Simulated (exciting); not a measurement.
# AlN: the N K edge from the Bethe–Salpeter equation, part 2 of 2

Aim: the N K absorption edge of AlN with the electron–hole interaction treated explicitly, and what each term of the kernel does.

exciting sodium; X-ray absorption, core-level Bethe-Salpeter equation, exchange and statically screened direct term, Tamm-Dancoff, all-electron LAPW+lo PBE.

So far. Step 3 (A richer basis for the empty states): Against the first ground state the total energy moves by -5 meV an atom and the gap by 0.00 eV.

## Step 4: Screening, kernels and BSE for N atom 2

The absorber has 4 Al at 1.89 Å (tetrahedral, site symmetry -43m).

Contents of input.xml:

```
<input>
  <title>AlN</title>
  <structure speciespath="." autormt="false" epslat="1.0e-5">
    <crystal>
      <basevect>0.0000000000 4.1271496848 4.1271496848</basevect>
      <basevect>4.1271496848 0.0000000000 4.1271496848</basevect>
      <basevect>4.1271496848 4.1271496848 0.0000000000</basevect>
    </crystal>
    <species speciesfile="Al.xml" rmt="2.010">
      <atom coord="0.0000000000 0.0000000000 0.0000000000"/>
    </species>
    <species speciesfile="N.xml" rmt="1.457">
      <atom coord="0.2500000000 0.2500000000 0.2500000000"/>
    </species>
  </structure>
  <groundstate do="skip" xctype="GGA_PBE" ngridk="6 6 6" rgkmax="7" gmaxvr="14" nempty="8" swidth="0.001" maxscl="100" epsengy="1e-5"/>
  <xs xstype="BSE" ngridk="6 6 6" ngridq="6 6 6" vkloff="0.097 0.273 0.493" rgkmax="7" nempty="15" gqmax="3" lmaxapwwf="5" lmaxemat="2" broad="0.01654" tevout="true">
    <energywindow intv="13.406 15.023" points="439"/>
    <screening screentype="full" nempty="29"/>
    <BSE xas="true" xasspecies="2" xasatom="1" xasedge="K" bsetype="singlet" nstlxas="1 11"/>
    <qpointset>
      <qpoint>0 0 0</qpoint>
    </qpointset>
    <plan>
      <doonly task="xsgeneigvec"/>
      <doonly task="writepmatxs"/>
      <doonly task="scrgeneigvec"/>
      <doonly task="scrwritepmat"/>
      <doonly task="screen"/>
      <doonly task="scrcoulint"/>
      <doonly task="exccoulint"/>
    </plan>
  </xs>
</input>
```

Contents of input.xml for the last start (plan only):

```
  <plan>
    <doonly task="bse"/>
  </plan>
```

The run is started by

```console
OMP_NUM_THREADS=1 mpirun -n 2 exciting
OMP_NUM_THREADS=2 exciting
```

Numbers of over 12 decimals in the logs are rounded to 6 here.

What it wrote:

```text
| EXCITING SODIUM started for task xsgeneigvec ( 301)                          =
One-shot GS runs for BSE calculations
One-shot GS runs for k+qmt/2 grids
Info(xsgeneigvec): Generating eigenvectors for Q-point      1
Info(xsgeneigvec): Generation of eigenvectors finished
| EXCITING SODIUM started for task writepmatxs ( 320)                          =
Info(writepmatxs): Momentum matrix elements finished
| EXCITING SODIUM started for task scrgeneigvec ( 401)                         =
One-shot GS runs for BSE calculations
One-shot GS runs for k+qmt/2 grids
Info(xsgeneigvec): Generating eigenvectors for Q-point      1
Using screening GS parameters.
Info(xsgeneigvec): Generation of eigenvectors finished
| EXCITING SODIUM started for task scrwritepmat ( 420)                         =
Info(writepmatxs): Momentum matrix elements finished
Info(scrwritepmat): Momentum matrix elements for screening finished
| EXCITING SODIUM started for task screen ( 430)                               =
Info(screenlauncher): Calculating screening for unshifted q-grid.
Info(screenlauncher): Number of q points:      22
Info(screenlauncher): lowest (partially)  unoccupied state:      8
Info(screenlauncher): highest (partially) occupied state  :      7
Info(screenlauncher): number of occupied states considered:    7
Info(screenlauncher): number of unoccupied states considered:   30
Info(screenlauncher): Starting loop over q-points
Info(screenlauncher): Screening for unshifted q-grid finished
Info(screenlauncher): Screening finished
| EXCITING SODIUM started for task scrcoulint ( 440)                           =
Info(scrcoulintlauncher): Setting up screened Coulomb interaction matrix W.
Info(scrcoulintlauncher): Using momentum transfer vectors from list :   1 to  1
Info(scrcoulintlauncher): Calculating screened Coulomb interaction matrix W
Info(scrcoulintlauncher): Momentum transfer list index: iqmt=  1
Info(scrcoulintlauncher): Momentum transfer: vqmtl=   0.000   0.000   0.000
Info(scrcoulintlauncher): Calculating RR block of W
Info(scrcoulint): Inspecting occupations...
Info(setranges_modxs): Number of non-reduced k-points:      216
Info(setranges_modxs): Number of states considered:       23
Info(setranges_modxs): Number of (partially) occupied states:        2
Info(setranges_modxs): Highest (partially) occupied states:        7
Info(setranges_modxs): Number of (partially) unoccupied states:       16
Info(setranges_modxs): Lowest (partially) unoccupied states:        8
Info(scrcoulint): Selecting transitions...
Info(select_transitions): Inspecting transitions in the  band interval:
  lowest occupied state:   1
  highest occupied state:   2
  lowest unoccupied state:   8
  highest unoccupied state:  18
  Opening gap with a scissor of:      0.000/H      0.000/eV
Info(select_transitions): Number of participating transitions:    4752
Info(scrcoulint): Size of file SCCLI will be about     0.169024 GB
Info(scrcoulint): Using q-grid
Info(scrcoulint): Number of reduced q-points:     22
Info(scrcoulint): Number of non-reduced q-points:    216
Info(scrcoulint): Calculating W(G1,G2,qr) fourier coefficients
Info(scrcoulint): Calculating W matrix elements
Info(scrcoulintlauncher): Screened coulomb interaction finished for iqmt=   1
| EXCITING SODIUM started for task exccoulint ( 441)                           =
Info(exccoulintlauncher): Setting up exchange interaction matrix V.
Info(exccoulintlauncher): Using momentum transfer vectors from list :   1 to  1
Info(exccoulintlauncher):Calculating exchange interaction matrix V
Info(exccoulintlauncher): Momentum transfer list index: iqmt=  1
Info(exccoulintlauncher): Momentum transfer: vqmtl=   0.000   0.000   0.000
Info(exccoulintlauncher): Calculating RR block of V
Info(exccoulint): Inspecting occupations...
Info(setranges_modxs): Number of non-reduced k-points:      216
Info(setranges_modxs): Number of states considered:       23
Info(setranges_modxs): Number of (partially) occupied states:        2
Info(setranges_modxs): Highest (partially) occupied states:        7
Info(setranges_modxs): Number of (partially) unoccupied states:       16
Info(setranges_modxs): Lowest (partially) unoccupied states:        8
Info(exccoulint): Selecting transitions...
Info(select_transitions): Inspecting transitions in the  band interval:
  lowest occupied state:   1
  highest occupied state:   2
  lowest unoccupied state:   8
  highest unoccupied state:  18
  Opening gap with a scissor of:      0.000/H      0.000/eV
Info(select_transitions): Number of participating transitions:    4752
Info(exccoulint): Size of file EXCLI will be about     0.169024 GB
Info(exccoulint): Generating plane wave matrix elements for momentum transfer iqmt=   1
  Timing (in seconds)	   :     225.491
Info(exccoulint): Generating V matrix elements
Info(exccoulint): Zeroing Coulomb potential at G+qmt index:  1
Info(exccoulintlauncher): Exchange interaction finished for iqmt=   1
| EXCITING SODIUM started for task bse ( 445)                                  =
Info(bselauncher): Init time:    0.301492
Info(bselauncher): Setting up and diagonalizing BSE Hamiltonian.
Info(bselauncher): Using momentum transfer vectors from list :   1 to  1
Info(bselauncher): Distributing qmt-points over   1 processes.
Info(bselauncher): BSE type: singlet
Info(bselauncher): Momentum transfer list index: iqmt=  1
Info(bselauncher): Momentum transfer: vqmtl=   0.000   0.000   0.000
Info(bse): Inspecting occupations...
Info(setranges_modxs): Number of non-reduced k-points:      216
Info(setranges_modxs): Number of states considered:       23
Info(setranges_modxs): Number of (partially) occupied states:        2
Info(setranges_modxs): Highest (partially) occupied states:        7
Info(setranges_modxs): Number of (partially) unoccupied states:       16
Info(setranges_modxs): Lowest (partially) unoccupied states:        8
Info(select_transitions): Inspecting transitions in the  band interval:
  lowest occupied state:   1
  highest occupied state:   2
  lowest unoccupied state:   8
  highest unoccupied state:  18
  Opening gap with a scissor of:      0.000/H      0.000/eV
Info(select_transitions): Number of participating transitions:    4752
Info(bse): Selecting transitions...
Info(bse):bsegap (eV):   377.053249
Info(bse): Assembling BSE matrix
  RR/RA blocks of global BSE-Hamiltonian:
  Size of the Hamiltonian:    4752
  Number of k-points:     216
  Distributing matrix to   1 processes
  Local matrix shape   4752 x  4752
Info(bse): max local RAM needed for BSE matrices ~     0.336491 GB
Info(setup_bse_block): Setting up RR part of hamiltonian
Info(setup_bse_block): Singlet spin state
Info(bse): Diagonalizing RR Hamiltonian (TDA)
Info(bse): Invoking Lapack routine ZHEEVR
      4752 eigen solutions found in the interval:
         i1=       1 i2=    4752
Info(bse): Writing excition energies and oscillator strengths to text file.
Info(makespectrum_dist): Making spectrum using formula for coupling with time reversed AR basis.
Info(makespectrum_dist): Using formalism for vanishing momentum transfer.
Info(writederived): Writing quantities derived from the macroscopic dielectric function.
Info(bselauncher): Spectrum finished for iqmt=  1
Info(bselauncher): All done for BSE type singlet
```

The job ended after 18 min (2 MPI ranks of Arm Neoverse V2, shared host).

Wall time by task: xsgeneigvec 6.7 s, writepmatxs 8.4 s, scrgeneigvec 6.7 s, scrwritepmat 2 s, screen 2.7 min, scrcoulint 9.5 min, exccoulint 3.8 min, bse 75 s.

The N K spectrum of N atom 2 (energy from the Kohn–Sham onset, core level to the lowest empty state found on the meshes used, 376.79 eV; the ground-state mesh sets it, and the shifted mesh has its lowest transition 0.26 eV above it; Im ε scaled to the maximum of the singlet run; cut below the end of the band set):

| E (eV) | Im ε |
| --- | --- |
| -3.0 | 0.03 |
| -2.0 | 0.04 |
| -1.0 | 0.08 |
| 0.0 | 0.26 |
| 1.0 | 0.84 |
| 2.0 | 0.73 |
| 3.0 | 0.45 |
| 4.0 | 0.38 |
| 5.0 | 0.93 |
| 6.0 | 0.72 |
| 7.0 | 0.74 |
| 8.0 | 0.40 |
| 9.0 | 0.28 |
| 10.0 | 0.21 |
| 11.0 | 0.19 |
| 12.0 | 0.15 |
| 13.0 | 0.11 |
| 14.0 | 0.13 |
| 15.0 | 0.17 |
| 16.0 | 0.16 |
| 17.0 | 0.15 |
| 18.0 | 0.18 |
| 19.0 | 0.38 |
| 20.0 | 0.43 |

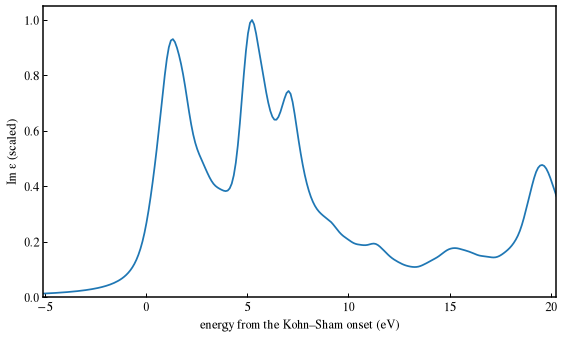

The N K edge of N atom 2.

Maxima (height): 1.3 eV (0.93), 5.2 eV (1.00), 7.0 eV (0.74), 15.3 eV (0.18) and 19.6 eV (0.48).

The Hamiltonian has 4752 rows. The lowest groups of eigenvalues and the brightest ones, on the scale above (the program counts from the shifted mesh's onset, 0.26 eV higher). Core spinors bring spin-forbidden partners, so dark means forbidden by spin or by symmetry, and the shifted mesh splits states that symmetry would keep together:

```
energy (eV)  states within 10 meV  relative strength
     -0.281                     2             0.0083
     -0.211                     4              0.033
      0.126                     2               0.10
      0.151                     2              0.060
      0.171                     2              0.094
      0.304                     2               0.18
      0.979                     2               0.41
      1.012                     2               0.66
      1.187                     1               1.00
      1.300                     2               0.43
      4.966                     2               0.41
      5.048                     2               0.45
      5.132                     1               0.57
```

## Step 5: Independent particles

input.xml: that of step 4 with these lines changed.

```diff
@@ -19,3 +19,3 @@
     <screening screentype="full" nempty="29"/>
-    <BSE xas="true" xasspecies="2" xasatom="1" xasedge="K" bsetype="singlet" nstlxas="1 11"/>
+    <BSE xas="true" xasspecies="2" xasatom="1" xasedge="K" bsetype="IP" nstlxas="1 11"/>
     <qpointset>
@@ -24,9 +24,3 @@
     <plan>
-      <doonly task="xsgeneigvec"/>
-      <doonly task="writepmatxs"/>
-      <doonly task="scrgeneigvec"/>
-      <doonly task="scrwritepmat"/>
-      <doonly task="screen"/>
-      <doonly task="scrcoulint"/>
-      <doonly task="exccoulint"/>
+      <doonly task="bse"/>
     </plan>
```

The run is started by

```console
OMP_NUM_THREADS=2 exciting
```

What it wrote:

```text
| EXCITING SODIUM started for task bse ( 445)                                  =
Info(bselauncher): Init time:    0.303669
Info(bselauncher): Setting up and diagonalizing BSE Hamiltonian.
Info(bselauncher): Using momentum transfer vectors from list :   1 to  1
Info(bselauncher): Distributing qmt-points over   1 processes.
Info(bselauncher): BSE type: IP
Info(bselauncher): Momentum transfer list index: iqmt=  1
Info(bselauncher): Momentum transfer: vqmtl=   0.000   0.000   0.000
Info(bse): Inspecting occupations...
Info(setranges_modxs): Number of non-reduced k-points:      216
[...]
highest unoccupied state:  18
  Opening gap with a scissor of:      0.000/H      0.000/eV
Info(select_transitions): Number of participating transitions:    4752
Info(bse): Selecting transitions...
Info(bse):bsegap (eV):   377.053249
Info(bse): IP requested, nothing much to do
Info(bse): Writing excition energies and oscillator strengths to text file.
Info(makespectrum_dist): Making spectrum using formula for coupling with time reversed AR basis.
Info(makespectrum_dist): Using formalism for vanishing momentum transfer.
Info(writederived): Writing quantities derived from the macroscopic dielectric function.
Info(bselauncher): Spectrum finished for iqmt=  1
Info(bselauncher): All done for BSE type IP
```

The job ended after 1.5 s (2 threads).

Maxima (height): 3.5 eV (0.37), 6.7 eV (0.47), 8.7 eV (0.91), 12.2 eV (0.39) and 16.0 eV (0.22). Against the singlet run the r.m.s. difference is 77 %. Moving the earlier curve by +3.1 eV leaves 42 %. The highest maximum lies at 8.7 eV (0.91), against 5.2 eV (1.00).

## Step 6: Exchange alone

input.xml: that of step 5 with these lines changed.

```diff
@@ -19,3 +19,3 @@
     <screening screentype="full" nempty="29"/>
-    <BSE xas="true" xasspecies="2" xasatom="1" xasedge="K" bsetype="IP" nstlxas="1 11"/>
+    <BSE xas="true" xasspecies="2" xasatom="1" xasedge="K" bsetype="RPA" nstlxas="1 11"/>
     <qpointset>
```

The run is started by

```console
OMP_NUM_THREADS=2 exciting
```

What it wrote:

```text
| EXCITING SODIUM started for task bse ( 445)                                  =
Info(bselauncher): Init time:    0.302191
Info(bselauncher): Setting up and diagonalizing BSE Hamiltonian.
Info(bselauncher): Using momentum transfer vectors from list :   1 to  1
Info(bselauncher): Distributing qmt-points over   1 processes.
Info(bselauncher): BSE type: RPA
Info(bselauncher): Momentum transfer list index: iqmt=  1
Info(bselauncher): Momentum transfer: vqmtl=   0.000   0.000   0.000
Info(bse): Inspecting occupations...
Info(setranges_modxs): Number of non-reduced k-points:      216
[...]
Info(setup_bse_block): Setting up RR part of hamiltonian
Info(setup_bse_block): Using RPA approximation
Info(bse): Diagonalizing RR Hamiltonian (TDA)
Info(bse): Invoking Lapack routine ZHEEVR
      4752 eigen solutions found in the interval:
         i1=       1 i2=    4752
Info(bse): Writing excition energies and oscillator strengths to text file.
Info(makespectrum_dist): Making spectrum using formula for coupling with time reversed AR basis.
Info(makespectrum_dist): Using formalism for vanishing momentum transfer.
Info(writederived): Writing quantities derived from the macroscopic dielectric function.
Info(bselauncher): Spectrum finished for iqmt=  1
Info(bselauncher): All done for BSE type RPA
```

Wall time 75 s (2 threads).

Maxima (height): 3.5 eV (0.35), 6.7 eV (0.44), 8.8 eV (0.89), 12.2 eV (0.40) and 16.0 eV (0.22). The spectrum differs from the independent-particle run by 5 % r.m.s.

## Step 7: A changed run

In this try the input is made faulty on purpose, to show what that does.

input.xml: that of step 6 with these lines changed.

```diff
@@ -16,6 +16,6 @@
   <groundstate do="skip" xctype="GGA_PBE" ngridk="6 6 6" rgkmax="7" gmaxvr="14" nempty="8" swidth="0.001" maxscl="100" epsengy="1e-5"/>
-  <xs xstype="BSE" ngridk="6 6 6" ngridq="6 6 6" vkloff="0.097 0.273 0.493" rgkmax="7" nempty="15" gqmax="3" lmaxapwwf="5" lmaxemat="2" broad="0.01654" tevout="true">
+  <xs xstype="BSE" ngridk="4 4 4" ngridq="4 4 4" vkloff="0 0 0" rgkmax="7" nempty="15" gqmax="3" lmaxapwwf="5" lmaxemat="2" broad="0.01654" tevout="true">
     <energywindow intv="13.406 15.023" points="439"/>
     <screening screentype="full" nempty="29"/>
-    <BSE xas="true" xasspecies="2" xasatom="1" xasedge="K" bsetype="RPA" nstlxas="1 11"/>
+    <BSE xas="true" xasspecies="2" xasatom="1" xasedge="K" bsetype="singlet" nstlxas="1 11"/>
     <qpointset>
@@ -24,3 +24,9 @@
     <plan>
-      <doonly task="bse"/>
+      <doonly task="xsgeneigvec"/>
+      <doonly task="writepmatxs"/>
+      <doonly task="scrgeneigvec"/>
+      <doonly task="scrwritepmat"/>
+      <doonly task="screen"/>
+      <doonly task="scrcoulint"/>
+      <doonly task="exccoulint"/>
     </plan>
```

Contents of input.xml for the last start (plan only):

```
  <plan>
    <doonly task="bse"/>
  </plan>
```

The run is started by

```console
OMP_NUM_THREADS=1 mpirun -n 2 exciting
OMP_NUM_THREADS=2 exciting
```

What it wrote:

```text
| EXCITING SODIUM started for task xsgeneigvec ( 301)                          =
One-shot GS runs for BSE calculations
One-shot GS runs for k+qmt/2 grids
Info(xsgeneigvec): Generating eigenvectors for Q-point      1
Info(xsgeneigvec): Generation of eigenvectors finished
| EXCITING SODIUM started for task writepmatxs ( 320)                          =
Info(writepmatxs): Momentum matrix elements finished
| EXCITING SODIUM started for task scrgeneigvec ( 401)                         =
One-shot GS runs for BSE calculations
One-shot GS runs for k+qmt/2 grids
[...]
Info(setup_bse_block): Setting up RR part of hamiltonian
Info(setup_bse_block): Singlet spin state
Info(bse): Diagonalizing RR Hamiltonian (TDA)
Info(bse): Invoking Lapack routine ZHEEVR
      1408 eigen solutions found in the interval:
         i1=       1 i2=    1408
Info(bse): Writing excition energies and oscillator strengths to text file.
Info(makespectrum_dist): Making spectrum using formula for coupling with time reversed AR basis.
Info(makespectrum_dist): Using formalism for vanishing momentum transfer.
Info(writederived): Writing quantities derived from the macroscopic dielectric function.
Info(bselauncher): Spectrum finished for iqmt=  1
Info(bselauncher): All done for BSE type singlet
```

Wall time 2.6 min (2 MPI ranks).

The input has a fault: a coarse mesh through the zone centre samples only symmetric points. In all it changes the k mesh from 6×6×6 to 4×4×4 and mesh offset from shifted to 0 0 0. Against the singlet run the r.m.s. difference is 25 %. The highest maximum lies at 1.3 eV (1.35), against 5.2 eV (1.00). The first bright state moves from 0.13 to 1.35 eV. The lowest bare transition of this run lies at 0.00 eV, against 0.26. A coarse mesh samples few band energies, and it inflates the long-range part of the attraction. Symmetric points repeat the same band energies.

```csv
E (eV),first run,this run
-3.0,0.03,0.02
-2.0,0.04,0.04
-1.0,0.08,0.06
0.0,0.26,0.16
1.0,0.84,0.85
2.0,0.73,0.55
3.0,0.45,0.33
4.0,0.38,0.54
5.0,0.93,1.05
6.0,0.72,0.69
7.0,0.74,0.77
8.0,0.40,0.32
9.0,0.28,0.23
10.0,0.21,0.22
11.0,0.19,0.16
12.0,0.15,0.19
13.0,0.11,0.11
14.0,0.13,0.14
15.0,0.17,0.19
16.0,0.16,0.19
17.0,0.15,0.17
18.0,0.18,0.22
19.0,0.38,0.40
20.0,0.43,0.26
```

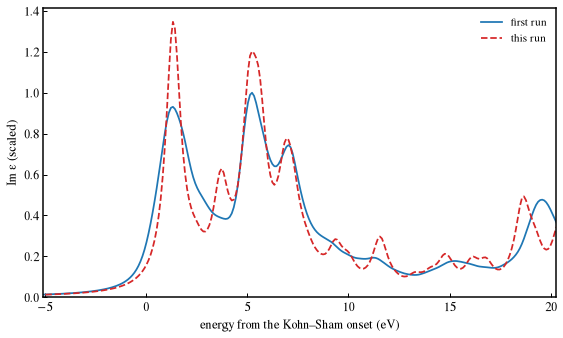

This run beside the first singlet run.

## Step 8: The levels of theory side by side

```
  level  curve passes 0.15 (eV)  highest maximum (eV)  its height
     IP                     1.8                   8.7        0.91
    RPA                     1.9                   8.8        0.89
singlet                    -0.4                   5.2        1.00
```

| E (eV) | IP | RPA | singlet |
| --- | --- | --- | --- |
| -3.0 | 0.01 | 0.01 | 0.03 |
| -2.0 | 0.01 | 0.01 | 0.04 |
| -1.0 | 0.02 | 0.02 | 0.08 |
| 0.0 | 0.03 | 0.03 | 0.26 |
| 1.0 | 0.07 | 0.07 | 0.84 |
| 2.0 | 0.18 | 0.17 | 0.73 |
| 3.0 | 0.35 | 0.33 | 0.45 |
| 4.0 | 0.34 | 0.33 | 0.38 |
| 5.0 | 0.19 | 0.18 | 0.93 |
| 6.0 | 0.33 | 0.30 | 0.72 |
| 7.0 | 0.45 | 0.42 | 0.74 |
| 8.0 | 0.62 | 0.57 | 0.40 |
| 9.0 | 0.87 | 0.86 | 0.28 |
| 10.0 | 0.68 | 0.71 | 0.21 |
| 11.0 | 0.41 | 0.42 | 0.19 |
| 12.0 | 0.39 | 0.40 | 0.15 |
| 13.0 | 0.27 | 0.28 | 0.11 |
| 14.0 | 0.15 | 0.16 | 0.13 |
| 15.0 | 0.17 | 0.18 | 0.17 |
| 16.0 | 0.22 | 0.22 | 0.16 |
| 17.0 | 0.19 | 0.19 | 0.15 |
| 18.0 | 0.14 | 0.14 | 0.18 |
| 19.0 | 0.14 | 0.14 | 0.38 |
| 20.0 | 0.26 | 0.25 | 0.43 |

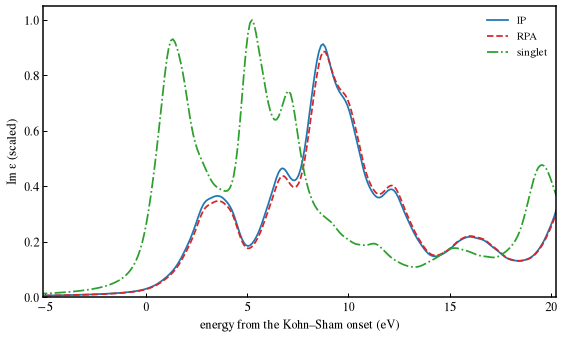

The spectrum at each level.

## Step 9: Results

| Property | Result |
| --- | --- |
| absorber and edge | N K, atom 2 |
| surroundings | 4 Al at 1.89 Å (tetrahedral, site symmetry -43m) |
| first bright state | 0.13 eV from the Kohn–Sham onset, on this mesh |
| highest maximum | 5.2 eV |
| cost of the BSE run | 18 min on 2 MPI ranks of Arm Neoverse V2, shared host; the last task ran on as many threads |

**Reading.** Is a core exciton bound? Undecided on this mesh: the first bright state (over 5 % of the brightest) lies at 0.13 eV from the Kohn–Sham onset and at -0.13 eV from the lowest bare transition of its own mesh; weaker or dark states reach down to -0.28 eV. Exchange alone changes the independent-particle spectrum by 5 % r.m.s. A mesh of 216 points doesn't converge binding energies. The kernel cutoff is low for a compact core orbital, so the effect of exchange is a lower bound. The zero comes from the unshifted 6×6×6 ground-state mesh; it is exact only where the band minimum lies on that mesh. The Kohn–Sham onset, 377 eV, is no photon energy: the scale needs a rigid shift. No quasiparticle correction widens the gap or stretches the bands. Vibrations and energy-dependent lifetimes are left out. The structure is a Materials Project entry, computed there, and may be a hypothetical form.

[Banner, clock and machine lines of the logs are left out without a mark of their own.]

[Logs are printed without paths, hosts, clocks, repeated set-up lines and the standing remarks that a program may print on its own settings, such as how far it seeks lower states.]

[Hosts, paths, dates, database ids (printed as entryN), source tags and the programs' standing remarks are cut or masked in the printed files.]
